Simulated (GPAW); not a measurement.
# Ti L₃-edge XANES of TiH (Fm-3m), part 2 of 3

Aim: the near-edge shape at the Ti L₃ edge of TiH (Fm-3m), and what the core hole does to it.

GPAW 26.7.0; X-ray absorption from dipole matrix elements to empty bands, plane-wave PAW LDA.

So far. Step 2 (Ground state of the crystal): The mesh shows no gap, so the system is treated as a metal and the core electron is put at the Fermi level (neutral cell). Step 3 (Spectrum without a core hole, Ti atom 1): Main maxima below 30 eV (height): 3.2 eV (4.37), 7.1 eV (1.55) and 21.6 eV (0.47). At an L edge the dipole rule selects empty d (and weakly s) states on the absorber, and the strong line at the onset measures the empty part of its d band.

## Step 5: Spectrum with XCH, Ti atom 1

The holes are 6.6 Å apart. In GPAW the data set carries the hole's charge, so charge=0 means a charged cell and charge=-1 a neutral one. The excited electron is kept in the cell, where it fills the lowest empty states and screens the hole. After the field has converged, empty bands are computed with the density fixed and the dipole matrix elements are summed.

xas.py reads:

```python
import numpy as np
from ase import Atoms
from ase.parallel import parprint, paropen
from gpaw import GPAW, PW, FermiDirac, Mixer, MixerDif, setup_paths
from gpaw.test import gen
setup_paths.insert(0, '.')
gen('Ti', name='fch2p', xcname='LDA', corehole=(2, 1, 1), write_xml=True)
from gpaw.mpi import world
world.barrier()

atoms = Atoms('Ti13H13',
    cell=[[6.26909166, 0, 2.08969722],
     [0, -2.08969722, -6.26909166],
     [-2.08969722, 6.26909166, 0]],
    scaled_positions=[[0, 0, 0],
     [0.46153846, 0.15384615, 0.38461538],
     [0.38461538, 0.46153846, 0.15384615],
     [0.15384615, 0.38461538, 0.46153846],
     [0.92307692, 0.30769231, 0.76923077],
     [0.07692308, 0.69230769, 0.23076923],
     [0.84615385, 0.61538462, 0.53846154],
     [0.69230769, 0.23076923, 0.07692308],
     [0.61538462, 0.53846154, 0.84615385],
     [0.23076923, 0.07692308, 0.69230769],
     [0.76923077, 0.92307692, 0.30769231],
     [0.53846154, 0.84615385, 0.61538462],
     [0.30769231, 0.76923077, 0.92307692],
     [0.42307692, 0.80769231, 0.26923077],
     [0.88461538, 0.96153846, 0.65384615],
     [0.80769231, 0.26923077, 0.42307692],
     [0.57692308, 0.19230769, 0.73076923],
     [0.34615385, 0.11538462, 0.03846154],
     [0.5, 0.5, 0.5],
     [0.26923077, 0.42307692, 0.80769231],
     [0.11538462, 0.03846154, 0.34615385],
     [0.03846154, 0.34615385, 0.11538462],
     [0.65384615, 0.88461538, 0.96153846],
     [0.19230769, 0.73076923, 0.57692308],
     [0.96153846, 0.65384615, 0.88461538],
     [0.73076923, 0.57692308, 0.19230769]],
    pbc=True)
atoms.calc = calc = GPAW(legacy_gpaw=True, mode=PW(430), xc='LDA', setups={0: 'fch2p'},
    kpts={'size': (5, 5, 5), 'gamma': True}, occupations=FermiDirac(0.1),
    charge=-1, mixer=Mixer(0.1, 5, 50), maxiter=150,
    convergence={'density': 0.0001}, txt='scf.txt')
energy = atoms.get_potential_energy() + calc.get_reference_energy()
ef = calc.get_fermi_level()
out = dict(energy=energy, fermi=ef, forces=atoms.get_forces().tolist())
parprint(f'all-electron energy {energy:.4f} eV, Fermi level {ef:.4f} eV')
ev = np.array([[calc.get_eigenvalues(k, s) for k in range(len(calc.get_ibz_k_points()))] for s in range(calc.get_number_of_spins())])
out['homo'], out['lumo'], out['counts'] = ev[ev < ef].max(), ev[ev > ef].min(), sorted(set((ev < ef).sum((0, 2)).tolist()))
out['filled'] = (ev[:, 0] < ef).sum(1).tolist()

from ase.units import Ha
from gpaw.xas import dipole_matrix_elements
nb = int(calc.get_number_of_electrons() / 2) + 209
top, nb = nb, nb + 8 + nb // 12
nscf = calc.fixed_density(kpts={'size': (6, 6, 6), 'gamma': True}, nbands=nb,
    convergence={'bands': top, 'eigenstates': 1e-5}, maxiter=60, txt='nscf.txt')
cell = atoms.cell.array
ops = [cell.T @ U.T @ np.linalg.inv(cell.T) for U in nscf.wfs.kd.symmetry.op_scc]
E = np.arange(-6, 34, 0.1)
fwhm = np.interp(E, [4, 25], [0.9, 3.5])
Y, X, zero, highest = 0, 0, 1e9, 1e9
for spin in range(nscf.get_number_of_spins()):
    wfs = nscf.wfs
    A = dipole_matrix_elements(wfs.setups[0])
    eps = np.zeros((wfs.kd.nibzkpts, nb))
    d = np.zeros((3, A.shape[1], wfs.kd.nibzkpts, nb), complex)
    for kpt in wfs.kpt_u:
        if kpt.s == spin and 0 in kpt.P_ani:
            eps[kpt.k] = kpt.eps_n * Ha
            d[:, :, kpt.k] = (kpt.weight * wfs.nspins / 2) ** 0.5 * np.inner(A, kpt.P_ani[0])
    world.sum(eps)
    world.sum(d)
    T = np.einsum('amkn,bmkn->abkn', d, d.conj()).real
    T = sum(np.einsum('ai,ijkn,bj->abkn', R, T, R) for R in ops) / len(ops)
    empty = eps > ef
    zero, highest = min(zero, eps[empty].min()), min(highest, eps[:, top - 1].min())
    lines = [(eps, T, empty)] if spin == 0 else lines + [(eps, T, empty)]
for eps, T, empty in lines:
    f = np.einsum('aakn->akn', T).reshape(3, -1)
    x = eps.ravel() - zero
    w = np.interp(x, E, fwhm) / 2.35482
    g = np.exp(-0.5 * ((E[:, None] - x) / w) ** 2) / (w * (2 * np.pi) ** 0.5)
    Y = Y + (f * empty.ravel()) @ g.T
    X = X + (f * ~empty.ravel()) @ g.T
out.update(E=E.round(2).tolist(), xas=Y.tolist(), xes=X.tolist(), zero=zero, valid=highest - zero, nk=len(eps), nb=nb)
for i in range(0, len(E), 10):
    parprint(f'{E[i]:7.2f}', *(f'{v:10.3e}' for v in Y[:, i]))
import json
with paropen('out.json', 'w') as f:
    json.dump(out, f)
```

Launch:

```
$ OMP_NUM_THREADS=1 mpirun -n 4 gpaw python xas.py
```

Numbers of over 12 decimals in the logs are rounded to 6 here.

The program printed:

```text
Input parameters:
  charge: -1
  convergence: {density: 0.0001}
  kpts: {gamma: True,
         size: (5, 5, 5)}
  maxiter: 150
  mixer: {backend: pulay,
          beta: 0.1,
          method: separate,
          nmaxold: 5,
          weight: 50}
  mode: {ecut: 430.0,
         name: pw}
  occupations: {fixmagmom: False,
                name: fermi-dirac,
                width: 0.1}
  setups: {0: fch2p}

Initialize ...

[... PAW data sets ...]

Reference energy: -300950.574867  # eV

Spin-paired calculation

[... convergence settings ...]
Symmetries present (total): 6
  [... symmetry matrices ...]

125 k-points: 5 x 5 x 5 Monkhorst-Pack grid
23 k-points in the irreducible part of the Brillouin zone
       k-points in crystal coordinates                weights
   0:     0.00000000    0.00000000    0.00000000          1/125
   1:     0.20000000    0.00000000   -0.20000000          6/125
   2:     0.20000000    0.00000000    0.00000000          6/125
   3:     0.20000000    0.20000000   -0.20000000          6/125
   4:     0.20000000    0.20000000    0.00000000          6/125
   5:     0.20000000    0.20000000    0.20000000          2/125
   6:     0.40000000   -0.20000000   -0.40000000          6/125
   7:     0.40000000   -0.20000000   -0.20000000          6/125
   8:     0.40000000   -0.20000000    0.00000000          6/125
   9:     0.40000000   -0.20000000    0.20000000          6/125
          ...
  22:     0.40000000    0.40000000    0.40000000          2/125

Wave functions: Plane wave expansion
  Cutoff energy: 430.000 eV
  Number of coefficients (min, max): 4778, 4845
  Pulay-stress correction: 0.000000 eV/Ang^3 (de/decut=0.000000)
  Using FFTW library
  Wavefunction extrapolation:
    Improved wavefunction reuse through dual PAW basis

Occupation numbers: Fermi-Dirac:
  width: 0.1000  # eV

Eigensolver
   Davidson(niter=2)

Densities:
  Coarse grid: 32*32*32 grid
  Fine grid: 64*64*64 grid
  Total Charge: 0.000000

Density mixing:
  Method: separate
  Backend: pulay
  Linear mixing parameter: 0.1
  old densities: 5
  Width of damping distribution: 1.1
  Damping of long wavelength oscillations: 50

[... Hamiltonian set-up ...]
Number of atoms: 26
Number of atomic orbitals: 182
Number of bands in calculation: 106
Number of valence electrons: 170
Bands to converge: occupied

... initialized

Initializing position-dependent things.

Density initialized from atomic densities
Creating initial wave functions:
  106 bands from LCAO basis set

          Ti   H    Ti
        H    Ti    H
       Ti H H  TiTi H
        Ti    H
                   Ti
       H  TiTi H H
        H     Ti   H
       Ti   H    Ti

Atomic positions and initial magnetic moments

Positions:
   0 Ti     0.000000    0.000000    0.000000    ( 0.0000,  0.0000,  0.0000)
   1 Ti     2.089697    2.089697    0.000000    ( 0.0000,  0.0000,  0.0000)
   2 Ti     2.089697   -0.000000   -2.089697    ( 0.0000,  0.0000,  0.0000)
   3 Ti    -0.000000    2.089697   -2.089697    ( 0.0000,  0.0000,  0.0000)
   4 Ti     4.179394    4.179394   -0.000000    ( 0.0000,  0.0000,  0.0000)
   5 Ti     0.000000   -0.000000   -4.179394    ( 0.0000,  0.0000,  0.0000)
   6 Ti     4.179394    2.089697   -2.089697    ( 0.0000,  0.0000,  0.0000)
[...]
23 H     -0.000000    2.089697   -4.179394    ( 0.0000,  0.0000,  0.0000)
  24 H      4.179394    4.179394   -2.089697    ( 0.0000,  0.0000,  0.0000)
  25 H      4.179394   -0.000000   -2.089697    ( 0.0000,  0.0000,  0.0000)

Unit cell:
           periodic     x           y           z      points  spacing
  1. axis:    yes    6.269092    0.000000    2.089697    32     0.1780
  2. axis:    yes    0.000000   -2.089697   -6.269092    32     0.1780
  3. axis:    yes   -2.089697    6.269092    0.000000    32     0.1780

  Lengths:   6.608203   6.608203   6.608203
  Angles:  107.457603 107.457603 107.457603

Effective grid spacing dv^(1/3) = 0.1935

iter:   1  -209.157196
iter:   2  -174.454412   -0.22  -1.13
iter:   3  -168.562817   -1.29  -1.29
iter:   4  -167.471438   -0.83  -1.40
iter:   5  -167.676725   -0.48  -1.45
iter:   6  -166.178024   -1.38  -1.73
iter:   7  -170.134288   -0.61  -1.94
iter:   8  -169.060816   -1.21  -1.49
[...]
iter:  12  -167.003015   -1.22  -1.71
iter:  13  -166.094011   -2.01  -1.86
iter:  14  -166.075924   -2.92  -2.38
iter:  15  -166.064748c  -2.97  -2.43
iter:  16  -166.063188c  -3.57  -2.69
iter:  17  -166.061776c  -4.01  -2.86
iter:  18  -166.060593c  -3.91  -2.92
iter:  19  -166.060618c  -4.58  -3.14
iter:  20  -166.060547c  -4.37  -3.21
iter:  21  -166.060362c  -4.98  -3.76
iter:  22  -166.060282c  -5.47  -3.91
iter:  23  -166.060288c  -5.88  -3.94
iter:  24  -166.060306c  -5.92  -4.30c
iter:  25  -166.060296c  -6.52  -4.69c
iter:  26  -166.060301c  -6.70  -4.77c
iter:  27  -166.060316c  -6.87  -5.08c
iter:  28  -166.060308c  -7.29  -5.04c
iter:  29  -166.060307c  -7.61c -5.39c

Converged after 29 iterations.

Dipole moment: (0.000000, -0.000000, -0.000000) |e|*Ang

Energy contributions relative to reference atoms: (reference = -300950.574867)

Kinetic:       +127.343086
Potential:     -124.333937
External:        +0.000000
XC:            -167.673118
Entropy (-ST):   -0.812319
Local:           -0.990178
SIC:             +0.000000
--------------------------
Free energy:   -166.466467
Extrapolated:  -166.060307

Showing only first 2 kpts
 Kpt  Band  Eigenvalues  Occupancy
  0    83      8.35769    1.88885
  0    84      8.35769    1.88885
  0    85      8.42287    1.79709
  0    86      8.42752    1.78844

  1    83      8.46784    1.69919
  1    84      8.51143    1.57014
  1    85      8.54224    1.45716
[...]
Fermi level: 8.64098

No gap
No difference between direct/indirect transitions

Forces in eV/Ang:
  0 Ti    0.00000    0.00000    0.00000
  1 Ti   -0.06794   -0.03392   -0.00674
  2 Ti   -0.03392    0.00674    0.06794
  3 Ti    0.00674   -0.06794    0.03392
  4 Ti   -0.01110    0.03271    0.10628
  5 Ti    0.01110   -0.03271   -0.10628
  6 Ti   -0.00674    0.06794   -0.03392
[...]
23 H     0.00023   -0.00128   -0.00049
 24 H    -0.00326   -0.00016   -0.11792
 25 H     0.00049    0.00023    0.00128
Scalar-relativistic atomic LDA calculation for Ti (Titanium, Z=22)
Core hole in 2p state (2p occupation: 5.0)
600 radial gridpoints.
|------------------------------------------------|
|------------------------------------------------|
[... the atom generator's iteration count ...]

Energy contributions:
-------------------------
Kinetic:     +840.951808
XC:           -38.159691
Potential:  -1637.204215
-------------------------
Total:       -834.412098

state      eigenvalue         ekin         rmax
-----------------------------------------------
1s^2.0 :  -181.064528   235.325042        0.046
2s^2.0 :   -21.363941    42.104594        0.267
2p^5.0 :   -18.159148    41.016682        0.216
3s^2.0 :    -2.935989     9.285554        0.841
3p^6.0 :    -2.056013     8.135234        0.857
3d^2.0 :    -0.698827     5.453742        0.842
4s^2.0 :    -0.456177     1.359564        2.533
4p^0.0 :    -0.296469     0.971318        2.997
-----------------------------------------------
(units: Bohr and Hartree)

Generating PAW setup
Kinetic energy of the core from tauc = 764.206873
Cutoffs:
rc(s)=2.400
rc(p)=2.000
rc(d)=2.000
rc(vbar)=1.800
rc(comp)=2.300
rc(nct)=2.400

Kinetic energy of the core states: 759.942682
Charge: 1.0
Core electrons: 9.0
Valence electrons: 12.0
Pseudo-core charge: 0.000000
Shape function alpha=1.890
Pseudo-electron charge 5.471253
state    eigenvalue         norm
--------------------------------
3s(2) :    -2.935989     0.238035
4s(2) :    -0.456177     1.015353
3p(6) :    -2.056013     0.358445
4p(0) :    -0.296469     0.966031
3d(2) :    -0.698827     0.406904
*d    :     0.301173
--------------------------------

Diagonalizing with gridspacing h=0.050

state   all-electron     PAW
-------------------------------
3s:      -2.935989    -2.936286
3p:      -2.056013    -2.056677
3d:      -0.698827    -0.699422
*f:                   -0.027292
-------------------------------
all-electron energy -301116.6352 eV, Fermi level 8.6410 eV
[...]
31.00  2.198e-04  2.198e-04  2.198e-04
  32.00  2.040e-04  2.040e-04  2.040e-04
  33.00  2.003e-04  2.003e-04  2.003e-04
```

Run time: 10 min. Hardware: 4 MPI ranks of Arm Neoverse V2, shared host; peak memory 0.89 GiB.

The Ti L₃ spectrum, Ti atom 1, excited-electron core hole (neutral cell) (energy from the lowest empty level; intensity scaled to a mean of 1 over the first 20 eV):

```
E (eV)  intensity
  -2.0       0.00
  -0.5       0.45
   1.0       4.01
   2.5       3.78
   4.0       0.91
   5.5       0.29
   7.0       1.28
   8.5       0.42
  10.0       0.39
  11.5       0.31
  13.0       0.28
  14.5       0.30
  16.0       0.41
  17.5       0.41
  19.0       0.38
  20.5       0.44
  22.0       0.45
  23.5       0.41
  25.0       0.33
  26.5       0.30
  28.0       0.33
  29.5       0.35
  31.0       0.32
```

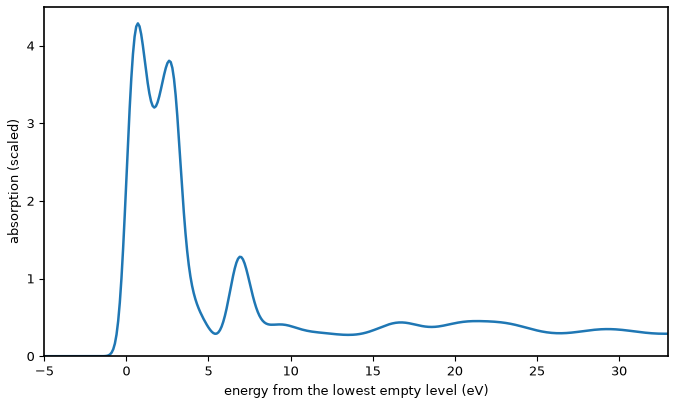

The Ti L₃ edge, Ti atom 1, excited-electron core hole (neutral cell): main maxima at 0.7, 2.6 and 6.9 eV.

Main maxima below 30 eV (height): 0.7 eV (4.29), 2.6 eV (3.81), 6.9 eV (1.28) and 21.4 eV (0.45). 

The total-energy difference is 454.86 eV. Two terms are added: -1.48 eV, since the hole is spin-paired here and a spin-polarised one costs that much less in the free atom (computed apart); −2.13 eV, a third of the tabulated L₂–L₃ splitting, since the scalar-relativistic hole is their mean. The photon energy is then 451.24 eV. The tabulated edge of the element is 453.8 eV. The functional leaves an error of a few eV in such absolute values.

## Step 6: Supercell without a hole, the energy reference

The mesh changes for the next run, so it gets a reference energy of its own.

scf.py reads:

```python
import numpy as np
from ase import Atoms
from ase.parallel import parprint, paropen
from gpaw import GPAW, PW, FermiDirac, Mixer, MixerDif, setup_paths
from gpaw.test import gen
setup_paths.insert(0, '.')
gen('Ti', name='nch2p', xcname='LDA', corehole=(2, 1, 0), write_xml=True)
from gpaw.mpi import world
world.barrier()

atoms = Atoms('Ti13H13',
    cell=[[6.26909166, 0, 2.08969722],
     [0, -2.08969722, -6.26909166],
     [-2.08969722, 6.26909166, 0]],
    scaled_positions=[[0, 0, 0],
     [0.46153846, 0.15384615, 0.38461538],
     [0.38461538, 0.46153846, 0.15384615],
     [0.15384615, 0.38461538, 0.46153846],
     [0.92307692, 0.30769231, 0.76923077],
     [0.07692308, 0.69230769, 0.23076923],
     [0.84615385, 0.61538462, 0.53846154],
     [0.69230769, 0.23076923, 0.07692308],
     [0.61538462, 0.53846154, 0.84615385],
     [0.23076923, 0.07692308, 0.69230769],
     [0.76923077, 0.92307692, 0.30769231],
     [0.53846154, 0.84615385, 0.61538462],
     [0.30769231, 0.76923077, 0.92307692],
     [0.42307692, 0.80769231, 0.26923077],
     [0.88461538, 0.96153846, 0.65384615],
     [0.80769231, 0.26923077, 0.42307692],
     [0.57692308, 0.19230769, 0.73076923],
     [0.34615385, 0.11538462, 0.03846154],
     [0.5, 0.5, 0.5],
     [0.26923077, 0.42307692, 0.80769231],
     [0.11538462, 0.03846154, 0.34615385],
     [0.03846154, 0.34615385, 0.11538462],
     [0.65384615, 0.88461538, 0.96153846],
     [0.19230769, 0.73076923, 0.57692308],
     [0.96153846, 0.65384615, 0.88461538],
     [0.73076923, 0.57692308, 0.19230769]],
    pbc=True)
atoms.calc = calc = GPAW(legacy_gpaw=True, mode=PW(430), xc='LDA', setups={0: 'nch2p'},
    kpts={'size': (1, 1, 1), 'gamma': True}, occupations=FermiDirac(0.1),
    charge=0, mixer=Mixer(0.1, 5, 50), maxiter=150,
    convergence={'density': 0.0001}, txt='scf.txt')
energy = atoms.get_potential_energy() + calc.get_reference_energy()
ef = calc.get_fermi_level()
out = dict(energy=energy, fermi=ef, forces=atoms.get_forces().tolist())
parprint(f'all-electron energy {energy:.4f} eV, Fermi level {ef:.4f} eV')
ev = np.array([[calc.get_eigenvalues(k, s) for k in range(len(calc.get_ibz_k_points()))] for s in range(calc.get_number_of_spins())])
out['homo'], out['lumo'], out['counts'] = ev[ev < ef].max(), ev[ev > ef].min(), sorted(set((ev < ef).sum((0, 2)).tolist()))
out['filled'] = (ev[:, 0] < ef).sum(1).tolist()
import json
with paropen('out.json', 'w') as f:
    json.dump(out, f)
```

Launch:

```
$ OMP_NUM_THREADS=1 mpirun -n 4 gpaw python scf.py
```

The program printed:

```text
Input parameters:
  convergence: {density: 0.0001}
  kpts: {gamma: True,
         size: (1, 1, 1)}
  maxiter: 150
  mixer: {backend: pulay,
          beta: 0.1,
          method: separate,
          nmaxold: 5,
          weight: 50}
  mode: {ecut: 430.0,
         name: pw}
  occupations: {fixmagmom: False,
                name: fermi-dirac,
                width: 0.1}
  setups: {0: nch2p}

Initialize ...

[...]
4s(2) :    -0.168799     0.990650
3p(6) :    -1.425558     0.436626
4p(0) :    -0.056429     0.981035
3d(2) :    -0.164024     0.588737
*d    :     0.835976
--------------------------------

Diagonalizing with gridspacing h=0.050

state   all-electron     PAW
-------------------------------
3s:      -2.287902    -2.288205
3p:      -1.425558    -1.426242
3d:      -0.164024    -0.164519
*f:                    0.065395
-------------------------------
all-electron energy -301571.9170 eV, Fermi level 8.4818 eV
[key lines of the parts left out:]
Converged after 30 iterations.
Dipole moment: (0.000000, 0.000000, 0.000000) |e|*Ang
Free energy:   -153.686159
Fermi level: 8.48182
```

It took 8.9 s on 4 MPI ranks; peak memory 0.24 GiB; 35 s of CPU time.

The run finished; it serves as a test, and its numbers are not taken as the result.

[end of part 2 of 3]

[Banner, clock and machine lines of the logs are left out without a mark of their own.]

[Logs are printed without paths, hosts, clocks, repeated set-up lines and the standing remarks that a program may print on its own settings, such as how far it seeks lower states.]

[Hosts, paths, dates, database ids (printed as entryN), source tags and the programs' standing remarks are cut or masked in the printed files.]

[Lists of maxima count a maximum above −3 eV only where it reaches 4 % of the highest in the window and stands out from its surroundings by 2 % of it (1.5 % where it reaches 55 %); shoulders and weaker maxima are passed over, and of the rest the first, up to two pre-edge ones and the few strongest are named.]
